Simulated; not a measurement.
# BSiNH+ (singlet): one geometry, many settings

Aim: run BSiNH+ (singlet) at one geometry under a spread of methods and options, and see what each costs and gives.

Program: an electronic-structure code, Gaussian basis. Level of theory: the settings change from run to run. These are calculated values, not measurements.

22 further runs of the same task are left out: 10 that didn't finish, 12 set aside as unsound or not needed.

### Step 1. The system

The geometry is a PBE0/def2-TZVP stationary point (not a proven minimum) of the parent state, kept for this charge and spin.

4 atoms, charge 1, spin multiplicity 1.

Atoms are counted from 1 here; the program's logs count them from 0.

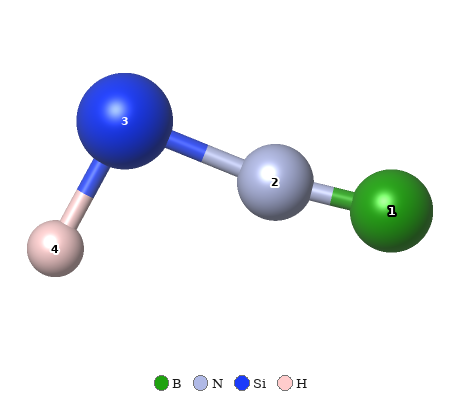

The structure; boron green, nitrogen light blue, silicon blue, hydrogen pink; atoms are numbered from 1 in the order of the file.

### Step 2. BCCD(T) on RHF/cc-pVDZ

Contents of in.yaml:

```yaml
crystal:
  periodic: [false, false, false]
  atoms:
    - {symbol: B, position_ang: [0.000000, 0.016116, 1.931055]}
    - {symbol: N, position_ang: [0.000000, 0.074561, 0.673291]}
    - {symbol: Si, position_ang: [0.000000, -0.093854, -1.030677]}
    - {symbol: H, position_ang: [0.000000, 1.406192, -1.349441]}
basis:
  gaussian: {orbitals: cc-pVDZ}
total_charge: 1
magnetization: {spin_polarized: false}
correlation: {method: bccd_t, electrons: outside_noble_gas}
scf: {lower_state_search: light}
output: {forces: true}
```

The run is started by

```
$ dft run in.yaml --threads 1 --pin off --events-out ev --progress --plain --max-ram 2393MiB
```

Log, cut to the lines that bear on the results:

```text
Functional definition: HF
  name "HF"
  cite "Fock, Z. Phys. 61, 126 (1930) doi:10.1007/BF01340294"
  parent pbe
[...]
497 factors; integrals over basis functions are off by at most 1.2e-3 eV
[...]
mean field -10018.11673204 eV, -368.1589993789 hartree, gradient 1.5e-6 eV, S^2 0.000000; 4 other end points of the search recorded, 0 dependent functions left out; unrestricted orbitals would lower it
[...]
determinant -10018.11673204 eV, -368.1589993789 hartree, with singles and doubles -10028.55923207 eV, -368.5427541770 hartree
determinant -10017.58201734 eV, -368.1393489764 hartree, with singles and doubles -10027.63981722 eV, -368.5089663045 hartree
determinant -10017.38074086 eV, -368.1319522021 hartree, with singles and doubles -10026.31377862 eV, -368.4602352848 hartree
[...]
unrestricted determinant -10021.63016904 eV, -368.2881158073 hartree, S^2 1.0398
7 core orbitals not correlated: weight in the atoms' cores, before any rotation towards them, 1.000 or more for the frozen orbitals, at most 0.000 for the correlated occupied ones
reference -10018.11673204 eV, -368.1589993789 hartree; 6, 6 occupied and 38, 38 virtual orbitals, 497 factors
second order -9.56998142 eV of doubles, -0.00000000 eV of singles
cycle   1  -9.18042640 eV  change   -9.3e-1 eV  update   1.5e-1
[...]
cycle  25  -10.47563334 eV  change   -5.8e-6 eV  update   6.8e-7
perturbative correction -1.14210170 eV, -0.0419714632 hartree
WARN: these amplitudes may be one of several solutions (largest doubles amplitude 0.65, level shift 3.50 eV)
[...]
Total energy: -10029.73446707 eV, -368.5859432668 hartree
Atom 0 at     0.000000     0.016116     1.931055 Å, force     0.000000    -0.125740     2.857560 eV/Å
Atom 1 at     0.000000     0.074561     0.673291 Å, force     0.000000    -0.863357    -3.984803 eV/Å
Atom 2 at     0.000000    -0.093854    -1.030677 Å, force    -0.000000     1.230464     2.067046 eV/Å
Atom 3 at     0.000000     1.406192    -1.349441 Å, force    -0.000000    -0.241366    -0.939803 eV/Å
Dipole moment:    -0.000000    -0.072374    -0.293793 e Å
```

It took 7 s on 1 thread of Arm Neoverse V1, shared host.

From the report: correlation -11.6177 eV; largest double amplitude 0.65. The report flags that the cluster equations may have other roots.

### Step 3. BCCD/def2-SVPD

in.yaml: that of step 2 with these lines changed.

```diff
@@ -8,7 +8,6 @@
 basis:
-  gaussian: {orbitals: cc-pVDZ}
+  gaussian: {orbitals: def2-SVPD}
 total_charge: 1
 magnetization: {spin_polarized: false}
-correlation: {method: bccd_t, electrons: outside_noble_gas}
-scf: {lower_state_search: light}
-output: {forces: true}
+hamiltonian: {xc: {name: PBE0}}
+correlation: {method: bccd, electrons: outside_noble_gas, diis_vectors: 2}
```

The command is unchanged.

Log, cut to the lines that bear on the results:

```text
Functional definition: PBE0
  name "PBE0"
  cite "Adamo & Barone, J. Chem. Phys. 110, 6158 (1999) doi:10.1063/1.478522"
  cite "Perdew, Burke & Ernzerhof, Phys. Rev. Lett. 77, 3865 (1996) doi:10.1103/PhysRevLett.77.3865"
  parent pbe
[...]
703 factors; integrals over basis functions are off by at most 1.0e-3 eV
[...]
mean field -10036.72558085 eV, -368.8428619592 hartree, gradient 7.3e-6 eV, S^2 0.000000; 1 other end points of the search recorded, 0 dependent functions left out; unrestricted orbitals would lower it
[...]
unrestricted determinant -10017.53437227 eV, -368.1375980523 hartree, S^2 1.0386
7 core orbitals not correlated: weight in the atoms' cores, before any rotation towards them, 1.000 or more for the frozen orbitals, at most 0.000 for the correlated occupied ones
reference -10013.44450210 eV, -367.9872980958 hartree; 6, 6 occupied and 59, 59 virtual orbitals, 703 factors
second order -11.08396751 eV of doubles, -0.32039442 eV of singles
cycle   1  -9.89625973 eV  change   -9.9e-1 eV  update   1.3e-1
[...]
cycle  38  -11.25621866 eV  change   -5.2e-7 eV  update   1.7e-6
WARN: the results are in doubt because among natural orbitals full CI differs from the method by -0.114 eV
Total energy: -10024.70072076 eV, -368.4009565018 hartree
In doubt: among natural orbitals full CI differs from the method by -0.114 eV
```

Wall time 7 s (1 thread of Arm Neoverse V1, shared host).

From the report: correlation -11.2562 eV; largest double amplitude 0.67. The program marks this result as in doubt; its last lines say why.

### Step 4. BCCD(T) on RHF/def2-SVP

in.yaml: that of step 3 with these lines changed.

```diff
@@ -8,6 +8,6 @@
 basis:
-  gaussian: {orbitals: def2-SVPD}
+  gaussian: {orbitals: def2-SVP}
 total_charge: 1
 magnetization: {spin_polarized: false}
-hamiltonian: {xc: {name: PBE0}}
-correlation: {method: bccd, electrons: outside_noble_gas, diis_vectors: 2}
+correlation: {method: bccd_t, electrons: outside_noble_gas}
+scf: {lower_state_search: off}
```

Launched as before.

Log, cut to the lines that bear on the results:

```text
Functional definition: HF
  name "HF"
  cite "Fock, Z. Phys. 61, 126 (1930) doi:10.1007/BF01340294"
  parent pbe
[...]
505 factors; integrals over basis functions are off by at most 1.2e-3 eV
[...]
mean field -10013.80181457 eV, -368.0004290868 hartree, gradient 7.1e-6 eV, S^2 0.000000; 0 other end points of the search recorded, 0 dependent functions left out
7 core orbitals not correlated: weight in the atoms' cores, before any rotation towards them, 1.000 or more for the frozen orbitals, at most 0.000 for the correlated occupied ones
reference -10013.80181457 eV, -368.0004290868 hartree; 6, 6 occupied and 38, 38 virtual orbitals, 505 factors
second order -9.56781912 eV of doubles, -0.00000000 eV of singles
cycle   1  -9.13156273 eV  change   -9.0e-1 eV  update   1.6e-1
[...]
cycle  23  -10.48651894 eV  change   -3.6e-6 eV  update   1.0e-6
perturbative correction -1.15939480 eV, -0.0426069732 hartree
WARN: these amplitudes may be one of several solutions (largest doubles amplitude 0.67, level shift 3.60 eV)
Total energy: -10025.44772832 eV, -368.4284085232 hartree
Checks for a lower state left out: stability, starts, cluster_reference, orbital_swaps, neighbouring_geometries, increment
```

Run time: 1.3 s. Hardware: 1 thread of Arm Neoverse V1, shared host.

From the report: correlation -11.6459 eV; largest double amplitude 0.67. The report flags that the cluster equations may have other roots.

### Step 5. CCSD(T) on UHF/cc-pVDZ

in.yaml: that of step 4 with these lines changed.

```diff
@@ -8,6 +8,7 @@
 basis:
-  gaussian: {orbitals: def2-SVP}
+  gaussian: {orbitals: cc-pVDZ}
 total_charge: 1
-magnetization: {spin_polarized: false}
-correlation: {method: bccd_t, electrons: outside_noble_gas}
-scf: {lower_state_search: off}
+magnetization: {spin_polarized: true, initial_magnetization: 0}
+correlation: {method: ccsd_t, electrons: outside_noble_gas}
+accuracy: high
+output: {forces: true}
```

The command is unchanged.

Log, cut to the lines that bear on the results:

```text
Functional definition: HF
  name "HF"
  cite "Fock, Z. Phys. 61, 126 (1930) doi:10.1007/BF01340294"
  parent pbe
[...]
1083 factors; integrals over basis functions are off by at most 3.5e-9 eV
[...]
mean field -10021.63024661 eV, -368.2881186580 hartree, gradient 2.0e-8 eV, S^2 1.039788; 15 other end points of the search recorded, 0 dependent functions left out
determinant -10021.63024661 eV, -368.2881186580 hartree, with singles and doubles -10029.31337041 eV, -368.5704682499 hartree
determinant -10019.05917926 eV, -368.1936336755 hartree, with singles and doubles -10026.28184076 eV, -368.4590615899 hartree
determinant -10019.00225110 eV, -368.1915416041 hartree, with singles and doubles -10026.35429430 eV, -368.4617242085 hartree
determinant -10018.39376932 eV, -368.1691803113 hartree, with singles and doubles -10026.04253029 eV, -368.4502670925 hartree
[...]
7 core orbitals not correlated: weight in the atoms' cores, before any rotation towards them, 1.000 or more for the frozen orbitals, at most 0.000 for the correlated occupied ones
reference -10021.63024661 eV, -368.2881186580 hartree; 6, 6 occupied and 38, 38 virtual orbitals, 1083 factors
second order -7.11323960 eV of doubles, -0.00000000 eV of singles
cycle   1  -7.68464965 eV  change   -1.5e-3 eV  update   2.6e-3
[...]
cycle  31  -7.68722106 eV  change   6.7e-11 eV  update   1.4e-9
perturbative correction -0.35310718 eV, -0.0129764495 hartree
[...]
Total energy: -10029.67057485 eV, -368.5835952708 hartree
Atom 0 at     0.000000     0.016116     1.931055 Å, force     0.000000    -0.141133     3.112261 eV/Å
Atom 1 at     0.000000     0.074561     0.673291 Å, force    -0.000000    -0.700795    -4.121219 eV/Å
Atom 2 at     0.000000    -0.093854    -1.030677 Å, force    -0.000000     1.103019     1.793657 eV/Å
Atom 3 at     0.000000     1.406192    -1.349441 Å, force     0.000000    -0.261091    -0.784699 eV/Å
Dipole moment:     0.000000    -0.074470    -0.221886 e Å
```

Wall time 34 s (1 thread of Arm Neoverse V1, shared host); peak memory 0.3 GiB.

From the report: ⟨S²⟩ of the determinant 1.040 (pure singlet: 0.00); correlation -8.0403 eV; T1 0.027; largest double amplitude 0.05. The determinant is far from a pure spin state, so its energy mixes those of several spin states (harmless only where they are near-degenerate, as at dissociation).

### Step 6. CCSD(T)/cc-pVDZ

in.yaml: that of step 5 with these lines changed.

```diff
@@ -11,4 +11,5 @@
 magnetization: {spin_polarized: true, initial_magnetization: 0}
-correlation: {method: ccsd_t, electrons: outside_noble_gas}
-accuracy: high
+hamiltonian: {xc: {name: PBE0}}
+correlation: {method: ccsd_t, electrons: all}
+scf: {lower_state_search: light}
 output: {forces: true}
```

Launched as before.

Log, cut to the lines that bear on the results:

```text
Functional definition: PBE0
  name "PBE0"
  cite "Adamo & Barone, J. Chem. Phys. 110, 6158 (1999) doi:10.1063/1.478522"
  cite "Perdew, Burke & Ernzerhof, Phys. Rev. Lett. 77, 3865 (1996) doi:10.1103/PhysRevLett.77.3865"
  parent pbe
[...]
497 factors; integrals over basis functions are off by at most 1.2e-3 eV
[...]
mean field -10042.31515252 eV, -369.0482749295 hartree, gradient 3.5e-6 eV, S^2 1.010142; 3 other end points of the search recorded, 0 dependent functions left out
reference -10021.16302498 eV, -368.2709485799 hartree; 13, 13 occupied and 38, 38 virtual orbitals, 497 factors
second order -7.96479345 eV of doubles, -0.33338663 eV of singles
cycle   1  -8.00607865 eV  change    2.8e-1 eV  update   1.0e-1
[...]
cycle  19  -8.39980814 eV  change   -1.2e-6 eV  update   1.1e-6
perturbative correction -0.40376557 eV, -0.0148381112 hartree
[...]
Total energy: -10029.96659870 eV, -368.5944739466 hartree
Atom 0 at     0.000000     0.016116     1.931055 Å, force    -0.000000    -0.134662     3.048179 eV/Å
Atom 1 at     0.000000     0.074561     0.673291 Å, force    -0.000000    -0.714696    -4.116131 eV/Å
Atom 2 at     0.000000    -0.093854    -1.030677 Å, force    -0.000000     1.121245     1.849245 eV/Å
Atom 3 at     0.000000     1.406192    -1.349441 Å, force     0.000000    -0.271887    -0.781293 eV/Å
Dipole moment:    -0.000000    -0.074526    -0.224084 e Å
```

It took 39 s on 1 thread of Arm Neoverse V1, shared host; peak memory 0.3 GiB.

From the report: ⟨S²⟩ of the determinant 1.010 (pure singlet: 0.00); correlation -8.8036 eV; T1 0.010; largest double amplitude 0.05. The determinant is far from a pure spin state, so its energy mixes those of several spin states (harmless only where they are near-degenerate, as at dissociation). The orbitals are Kohn-Sham ones, so correlation energy and T1 don't compare with those on Hartree-Fock orbitals.

### Step 7. The runs in one table

 † marks a result that the program doubts.

```
                              level         correlated  functions  energy (eV)   time
           BCCD(T) on RHF/cc-pVDZ †  outside noble gas         51  -10029.7345    7 s
BCCD/def2-SVPD (on PBE0 orbitals) †  outside noble gas         72  -10024.7007    7 s
          BCCD(T) on RHF/def2-SVP †  outside noble gas         51  -10025.4477  1.3 s
             CCSD(T) on UHF/cc-pVDZ  outside noble gas         51  -10029.6706   34 s
 CCSD(T)/cc-pVDZ (on PBE0 orbitals)                all         51  -10029.9666   39 s
```

### Step 8. What came out

| quantity | value |
| --- | --- |
| runs | 5 |
| quickest | BCCD(T) on RHF/def2-SVP †, 1.3 s |
| slowest | CCSD(T)/cc-pVDZ (on PBE0 orbitals), 39 s |

What this shows: Total energies in different bases, with other cores or another treatment of relativity can't be set against each other. CCSD(T)/cc-pVDZ (on PBE0 orbitals) took 29 times as long as BCCD(T) on RHF/def2-SVP †; the jobs differ in more than the method.
